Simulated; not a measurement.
**Ta4O: geometry relaxation (part 1 of 2)**

The run: geometry relaxation of Ta4O (slab, 5 atoms in the cell). Method and program: DFT PBE, scalar-relativistic, plane waves, PAW, PAW set soft_1, no spin polarisation.

The structure derives from an entry of the Crystallography Open Database. The input holds or restrains some coordinates. Forces given for the steps count only the free coordinates.

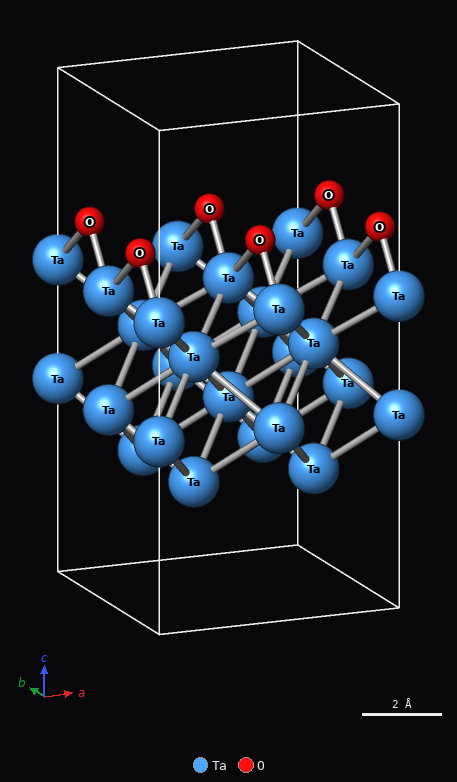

**Figure 1.** The input geometry (ball-and-stick view of the 2 × 2 repeat of the cell, with the vacuum cut short, seen slightly off an axis). An atom can appear more than once, as a periodic image. Near neighbours in the periodic cell (some may lie outside the picture): Ta has 4 Ta at 2.87 Å; Ta has 8 Ta at 2.78 to 2.87 Å; Ta has 2 O at 1.96 to 2.57 Å and 4 Ta at 2.78 Å; O has 2 Ta at 1.96 to 2.57 Å.

## Input
```yaml
crystal:
  lattice:
    - [3.3189671336, 0.0, 0.0]
    - [0.0, 3.3189671336, 0.0]
    - [0.0, 0.0, 20.2996557667]
  atoms:
    - { symbol: Ta, position: [0.5, 0.5, 0.1970476764] }
    - { symbol: Ta, position: [0.0, 0.0, 0.2787970216] }
    - { symbol: Ta, position: [0.5, 0.5, 0.3599139024] }
    - { symbol: Ta, position: [0.0, 0.0, 0.4334879304] }
    - { symbol: O, position: [0.0, 0.375, 0.5083660474] }
basis:
  ecutwfc: 420
kpoints:
  mp_grid: { grid: [8, 8, 1] }
hamiltonian:
  xc: pbe
  pseudopotentials: { kind: paw, paw: { folder: soft_1 } }
scf:
  occupations: { method: gaussian, width: 0.1 }
output:
  forces: true
  eigenvalues: true
relax:
  adjacent_minimum: "off"
  f_tol: 0.025
  max_steps: 16
  constraints: [{ sites: [0, 1, 2, 3] }, { sites: [4], fix: xy }]
efield:
  axis: 3
  dipole_correction: true
  ramp_width: 0.04
```

Run on 1 thread of Arm Neoverse N1, 98 GiB of memory available, shared host.

Command:
```bash
dft run input.yaml --threads 1 --pin off --max-ram 3072MiB --backend cpu --events-out ev --progress --plain --runs-dir out
```

## Log
```
Engine: dft, aarch64-unknown-linux-gnu
Pseudopotentials: kind: paw
Pseudopotential: Ta, paw, valence charge 13, recommended cutoff 420 eV (normal), [file]
Pseudopotential: O, paw, valence charge 6, recommended cutoff 420 eV (normal), [file]
Functional definition: PBE
  parameter kappa = 0.804
  parameter beta = 0.06672455060314922
  exchange = pbe_x(kappa = kappa, mu = beta*pi^2/3)
  correlation = pbe_c(beta = beta)
Crystal: 5 atoms, lattice volume = 223.612 Å³
Basis set: ecut = 420 eV, 4411 PW (Γ), exchange–correlation on 48×48×288 points (8 copies of the dense FFT grid, shifted against one another)
Bands: 35, of which v1, the nominal top of the filled ones, is band 29 counted from 1 (28 counted from 0)
Symmetry: 2 space group operations
Space group: Pm (ITA 6), of the structure as read, at distance tolerance 6.1e-5 Å
k-points: 25 of 64 (time reversal used)
Non-local potential: Ta, projectors of the file, l = 0: 3, l = 1: 2, l = 2: 2, l = 3: 1
Non-local potential: O, projectors of the file, l = 0: 2, l = 1: 2, l = 2: 1
PAW form: soft (Blöchl's): semilocal exchange-correlation on the pseudo side does not see the compensation charge
PAW one-centre angular grid: Ta, 590 points (default); XC on 64 Gauss nodes
PAW one-centre angular grid: O, 110 points (default); XC on 64 Gauss nodes
Initial density: superposition of atomic densities (neutral atoms: chi_scale 0, normalization atom)
Initial wavefunctions: pseudopotential atomic-orbital guess
Functional: x = pbe(κ = 0.804, μ = 0.2195149727645171), c = pbe(β = 0.06672455060314922)
SCF iter   1: F=—  HF=-40302.222984 eV  |F-HF|=—  |Δ(HF+E_count)|=         —  Δρ=7.02e-2  dr2=5.60e1  ethr=3.10e-3  p=-0.000 e·Å  D=-5.49e-7 V/Å  ΔV_dip=0.00 eV  dr2_dipole=1.96e1  V_vac-E_F(+/−)=7.39/7.39 eV  ⟨swp⟩=9.4  Hψ=4404  notcnv=0
efield: sawtooth ramp at fractional position 0.8327 (placed from the atoms, in the widest stretch of the axis that holds none; the zero of the levels goes with the place), width 0.0400; the density the first Hamiltonian is built on has a dipole p = -0.000 e·Å; the dipole correction subtracts the counter field D = -5.49e-7 V/Å, which shifts the + side's vacuum level by +0.00 eV against the − side's; the planar-averaged density in the ramp window peaks in size at 2.0e-6 e/Å³
preconditioner: auto → LDOS  [metal: Δε(μ)=0.033 eV  Ē_g=4.832 eV  σ=0.100 eV  W_gap=0.19  n_scr=42 (ndim 8)  ℏωp=12.2 eV  f_vac=0.533  D(μ)=4.59/eV (n_scr^D=24)  β→1.0]
SCF iter   2: F=—  HF=-40302.087066 eV  |F-HF|=—  |Δ(HF+E_count)|=   1.36e-1  Δρ=9.53e-2  dr2=1.91e2  ethr=3.10e-3  p=-0.454 e·Å  D=-3.67e-1 V/Å  ΔV_dip=7.45 eV  dr2_dipole=8.52e1  V_vac-E_F(+/−)=7.75/0.30 eV  ⟨swp⟩=7.6  Hψ=3065  notcnv=0  defer=36  recentre
SCF iter   3: F=—  HF=-40297.963106 eV  |F-HF|=—  |Δ(HF+E_count)|=    4.12e0  Δρ=3.22e-2  dr2=1.89e1  ethr=3.10e-3  p=-0.117 e·Å  D=-9.46e-2 V/Å  ΔV_dip=1.92 eV  dr2_dipole=8.87e0  V_vac-E_F(+/−)=7.16/5.24 eV  ⟨swp⟩=5.7  Hψ=2786  notcnv=0  defer=20
SCF iter   4: F=—  HF=-40296.997895 eV  |F-HF|=—  |Δ(HF+E_count)|=   9.65e-1  Δρ=7.85e-3  dr2=7.98e-1  ethr=3.10e-3  p=-0.218 e·Å  D=-1.76e-1 V/Å  ΔV_dip=3.58 eV  dr2_dipole=3.10e-1  V_vac-E_F(+/−)=7.79/4.21 eV  ⟨swp⟩=3.0  Hψ=1448  notcnv=0  defer=28
SCF iter   5: F=—  HF=-40296.967768 eV  |F-HF|=—  |Δ(HF+E_count)|=   3.01e-2  Δρ=2.10e-3  dr2=1.24e-1  ethr=1.38e-3  p=-0.242 e·Å  D=-1.96e-1 V/Å  ΔV_dip=3.97 eV  dr2_dipole=5.72e-2  V_vac-E_F(+/−)=7.84/3.87 eV  ⟨swp⟩=2.2  Hψ=1103  notcnv=0  defer=28
SCF iter   6: F=—  HF=-40296.969757 eV  |F-HF|=—  |Δ(HF+E_count)|=   1.99e-3  Δρ=1.45e-3  dr2=6.61e-2  ethr=2.14e-4  p=-0.243 e·Å  D=-1.97e-1 V/Å  ΔV_dip=4.00 eV  dr2_dipole=3.60e-2  V_vac-E_F(+/−)=7.85/3.85 eV  ⟨swp⟩=2.4  Hψ=1020  notcnv=0  defer=28
SCF iter   7: F=—  HF=-40296.967858 eV  |F-HF|=—  |Δ(HF+E_count)|=   1.90e-3  Δρ=5.66e-4  dr2=1.02e-2  ethr=1.14e-4  p=-0.238 e·Å  D=-1.92e-1 V/Å  ΔV_dip=3.91 eV  dr2_dipole=5.55e-3  V_vac-E_F(+/−)=7.83/3.92 eV  ⟨swp⟩=1.6  Hψ=924  notcnv=0  defer=27
SCF iter   8: F=—  HF=-40296.967474 eV  |F-HF|=—  |Δ(HF+E_count)|=   3.84e-4  Δρ=7.32e-5  dr2=1.57e-4  ethr=1.76e-5  p=-0.234 e·Å  D=-1.89e-1 V/Å  ΔV_dip=3.85 eV  dr2_dipole=8.92e-5  V_vac-E_F(+/−)=7.82/3.98 eV  ⟨swp⟩=2.0  Hψ=1096  notcnv=0  defer=27
SCF iter   9: F=-40296.967459 eV  HF=-40296.967463 eV  |F-HF|=4.71e-6  |Δ(HF+E_count)|=   1.10e-5  Δρ=2.62e-5  dr2=7.29e-6  ethr=2.69e-8  p=-0.233 e·Å  D=-1.88e-1 V/Å  ΔV_dip=3.82 eV  dr2_dipole=1.31e-6  V_vac-E_F(+/−)=7.82/4.00 eV  ⟨swp⟩=15.9  Hψ=5804  notcnv=0
SCF 1 converged in 9 iterations: F = -40296.967459 eV  dr2 = 7.29e-6
  greatest PAW one-centre occupation: 0.999 electrons in one spin orbital (limit 2), on the Ta atom at site 3 (counted from 0), in its partial waves of l = 0
relax step   1: F+E_penalty+E_count = -40296.96745859 eV  Δ(F+E_penalty+E_count) = +0.000e0 eV  max|allowed force component| = 3.477e0 eV/Å  Δτ_max = 0.0000 Å  (9 SCF iters, dr2 threshold 1.56e-5 eV, accepted)
Initial density: handed on by an earlier stage of this run
Initial wavefunctions: those handed on with the density
iter 1 solved again at ethr=5.45e-4 eV; its pass at ethr=3.10e-3 eV (dr2=3.16e-1 eV) is discarded
SCF iter   1: F=—  HF=-40297.437260 eV  |F-HF|=—  |Δ(HF+E_count)|=         —  Δρ=9.67e-3  dr2=2.79e-1  ethr=5.45e-4  p=-0.233 e·Å  D=-1.88e-1 V/Å  ΔV_dip=3.82 eV  dr2_dipole=1.11e-1  V_vac-E_F(+/−)=7.78/3.96 eV  ⟨swp⟩=2.0  Hψ=3312  notcnv=0  defer=15
efield: sawtooth ramp at fractional position 0.8327 (handed on by an earlier solve), width 0.0400; the density the first Hamiltonian is built on has a dipole p = -0.233 e·Å; the dipole correction subtracts the counter field D = -1.88e-1 V/Å, which shifts the + side's vacuum level by +3.82 eV against the − side's; the planar-averaged density in the ramp window peaks in size at 6.5e-6 e/Å³
preconditioner: auto → LDOS  [metal: Δε(μ)=0.010 eV  Ē_g=5.054 eV  σ=0.100 eV  W_gap=0.06  n_scr=42 (ndim 8)  ℏωp=12.7 eV  f_vac=0.545  D(μ)=5.15/eV (n_scr^D=32)  β→1.0]
SCF iter   2: F=—  HF=-40297.375113 eV  |F-HF|=—  |Δ(HF+E_count)|=   6.21e-2  Δρ=3.88e-3  dr2=2.88e-2  ethr=4.82e-4  p=-0.168 e·Å  D=-1.36e-1 V/Å  ΔV_dip=2.75 eV  dr2_dipole=1.70e-3  V_vac-E_F(+/−)=6.76/4.00 eV  ⟨swp⟩=2.3  Hψ=1340  notcnv=0  defer=15
SCF iter   3: F=—  HF=-40297.372890 eV  |F-HF|=—  |Δ(HF+E_count)|=   2.22e-3  Δρ=1.06e-3  dr2=5.38e-3  ethr=4.97e-5  p=-0.175 e·Å  D=-1.42e-1 V/Å  ΔV_dip=2.88 eV  dr2_dipole=6.58e-5  V_vac-E_F(+/−)=6.89/4.01 eV  ⟨swp⟩=2.9  Hψ=1705  notcnv=0  defer=15
SCF iter   4: F=—  HF=-40297.371896 eV  |F-HF|=—  |Δ(HF+E_count)|=   9.94e-4  Δρ=2.91e-4  dr2=3.99e-4  ethr=9.28e-6  p=-0.173 e·Å  D=-1.40e-1 V/Å  ΔV_dip=2.84 eV  dr2_dipole=4.09e-5  V_vac-E_F(+/−)=6.84/4.00 eV  ⟨swp⟩=2.1  Hψ=1418  notcnv=0  defer=15
SCF iter   5: F=—  HF=-40297.371925 eV  |F-HF|=—  |Δ(HF+E_count)|=   2.91e-5  Δρ=1.78e-4  dr2=2.83e-4  ethr=6.88e-7  p=-0.171 e·Å  D=-1.39e-1 V/Å  ΔV_dip=2.82 eV  dr2_dipole=1.99e-5  V_vac-E_F(+/−)=6.82/4.00 eV  ⟨swp⟩=2.8  Hψ=1557  notcnv=0  defer=15
SCF iter   6: F=-40297.371918 eV  HF=-40297.371929 eV  |F-HF|=1.18e-5  |Δ(HF+E_count)|=   4.08e-6  Δρ=6.64e-5  dr2=2.10e-5  ethr=1.72e-7  p=-0.171 e·Å  D=-1.38e-1 V/Å  ΔV_dip=2.81 eV  dr2_dipole=3.02e-7  V_vac-E_F(+/−)=6.81/4.00 eV  ⟨swp⟩=10.7  Hψ=4251  notcnv=0
SCF 2 converged in 6 iterations: F = -40297.371918 eV  dr2 = 2.10e-5
relax step   2: F+E_penalty+E_count = -40297.37191762 eV  Δ(F+E_penalty+E_count) = -4.045e-1 eV  max|allowed force component| = 3.677e-1 eV/Å  Δτ_max = 0.1950 Å  (6 SCF iters, dr2 threshold 1.00e-4 eV, accepted)
SCF iter   1: F=—  HF=-40297.376003 eV  |F-HF|=—  |Δ(HF+E_count)|=         —  Δρ=1.03e-3  dr2=6.20e-3  ethr=4.63e-5  p=-0.171 e·Å  D=-1.38e-1 V/Å  ΔV_dip=2.81 eV  dr2_dipole=2.84e-3  V_vac-E_F(+/−)=6.81/4.00 eV  ⟨swp⟩=2.0  Hψ=1703  notcnv=0  defer=9
efield: sawtooth ramp at fractional position 0.8327 (handed on by an earlier solve), width 0.0400; the density the first Hamiltonian is built on has a dipole p = -0.171 e·Å; the dipole correction subtracts the counter field D = -1.38e-1 V/Å, which shifts the + side's vacuum level by +2.81 eV against the − side's; the planar-averaged density in the ramp window peaks in size at 6.7e-6 e/Å³
preconditioner: auto → LDOS  [metal: Δε(μ)=0.017 eV  Ē_g=5.109 eV  σ=0.100 eV  W_gap=0.10  n_scr=42 (ndim 8)  ℏωp=12.7 eV  f_vac=0.547  D(μ)=5.15/eV (n_scr^D=32)  β→1.0]
SCF iter   2: F=—  HF=-40297.375107 eV  |F-HF|=—  |Δ(HF+E_count)|=   8.95e-4  Δρ=4.97e-4  dr2=5.52e-4  ethr=1.07e-5  p=-0.164 e·Å  D=-1.33e-1 V/Å  ΔV_dip=2.69 eV  dr2_dipole=7.08e-6  V_vac-E_F(+/−)=6.70/4.00 eV  ⟨swp⟩=2.0  Hψ=1382  notcnv=0  defer=9
SCF iter   3: F=—  HF=-40297.375064 eV  |F-HF|=—  |Δ(HF+E_count)|=   4.35e-5  Δρ=1.90e-4  dr2=1.58e-4  ethr=9.51e-7  p=-0.165 e·Å  D=-1.33e-1 V/Å  ΔV_dip=2.70 eV  dr2_dipole=3.73e-6  V_vac-E_F(+/−)=6.71/4.00 eV  ⟨swp⟩=3.0  Hψ=1646  notcnv=0  defer=9
SCF iter   4: F=—  HF=-40297.375048 eV  |F-HF|=—  |Δ(HF+E_count)|=   1.56e-5  Δρ=7.88e-5  dr2=3.16e-5  ethr=2.72e-7  p=-0.164 e·Å  D=-1.33e-1 V/Å  ΔV_dip=2.70 eV  dr2_dipole=2.58e-6  V_vac-E_F(+/−)=6.70/4.00 eV  ⟨swp⟩=2.0  Hψ=1159  notcnv=0  defer=9
SCF iter   5: F=-40297.375047 eV  HF=-40297.375052 eV  |F-HF|=5.49e-6  |Δ(HF+E_count)|=   3.93e-6  Δρ=3.85e-5  dr2=8.27e-6  ethr=1.46e-8  p=-0.164 e·Å  D=-1.33e-1 V/Å  ΔV_dip=2.69 eV  dr2_dipole=1.26e-7  V_vac-E_F(+/−)=6.69/4.00 eV  ⟨swp⟩=11.4  Hψ=4296  notcnv=0
SCF 3 converged in 5 iterations: F = -40297.375047 eV  dr2 = 8.27e-6
relax step   3: F+E_penalty+E_count = -40297.37504674 eV  Δ(F+E_penalty+E_count) = -3.129e-3 eV  max|allowed force component| = 4.034e-2 eV/Å  Δτ_max = 0.0191 Å  (5 SCF iters, dr2 threshold 8.45e-6 eV, accepted)
SCF iter   1: F=—  HF=-40297.375000 eV  |F-HF|=—  |Δ(HF+E_count)|=         —  Δρ=1.02e-4  dr2=7.33e-5  ethr=1.01e-6  p=-0.164 e·Å  D=-1.33e-1 V/Å  ΔV_dip=2.69 eV  dr2_dipole=3.33e-5  V_vac-E_F(+/−)=6.70/4.00 eV  ⟨swp⟩=2.0  Hψ=1517  notcnv=0
efield: sawtooth ramp at fractional position 0.8327 (handed on by an earlier solve), width 0.0400; the density the first Hamiltonian is built on has a dipole p = -0.164 e·Å; the dipole correction subtracts the counter field D = -1.33e-1 V/Å, which shifts the + side's vacuum level by +2.69 eV against the − side's; the planar-averaged density in the ramp window peaks in size at 7.0e-6 e/Å³
preconditioner: auto → LDOS  [metal: Δε(μ)=0.025 eV  Ē_g=5.112 eV  σ=0.100 eV  W_gap=0.14  n_scr=42 (ndim 8)  ℏωp=12.7 eV  f_vac=0.547  D(μ)=5.14/eV (n_scr^D=32)  β→1.0]
SCF iter   2: F=—  HF=-40297.375093 eV  |F-HF|=—  |Δ(HF+E_count)|=   9.23e-5  Δρ=4.60e-5  dr2=4.03e-6  ethr=1.26e-7  p=-0.164 e·Å  D=-1.33e-1 V/Å  ΔV_dip=2.70 eV  dr2_dipole=1.14e-8  V_vac-E_F(+/−)=6.71/4.00 eV  ⟨swp⟩=2.0  Hψ=1379  notcnv=0
SCF iter   3: F=—  HF=-40297.375093 eV  |F-HF|=—  |Δ(HF+E_count)|=   1.94e-7  Δρ=1.06e-5  dr2=8.61e-7  ethr=6.96e-9  p=-0.164 e·Å  D=-1.33e-1 V/Å  ΔV_dip=2.70 eV  dr2_dipole=2.93e-7  V_vac-E_F(+/−)=6.70/4.00 eV  ⟨swp⟩=3.4  Hψ=1691  notcnv=0
SCF iter   4: F=-40297.375093 eV  HF=-40297.375093 eV  |F-HF|=1.15e-9  |Δ(HF+E_count)|=   1.12e-7  Δρ=3.40e-6  dr2=8.42e-8  ethr=1.72e-10  p=-0.164 e·Å  D=-1.33e-1 V/Å  ΔV_dip=2.70 eV  dr2_dipole=1.36e-8  V_vac-E_F(+/−)=6.70/4.00 eV  ⟨swp⟩=6.7  Hψ=4284  notcnv=0
SCF 4 converged in 4 iterations: F = -40297.375093 eV  dr2 = 8.42e-8
relax step   4: F+E_penalty+E_count = -40297.37509298 eV  Δ(F+E_penalty+E_count) = -4.624e-5 eV  max|allowed force component| = 1.606e-3 eV/Å  Δτ_max = 0.0019 Å  (4 SCF iters, accepted)
```

Time and hardware: the PBE relaxation behind this (5 atoms in its input) took 2.1 min on one thread of Arm Neoverse N1. The machine was shared with other jobs. The program was a development build.
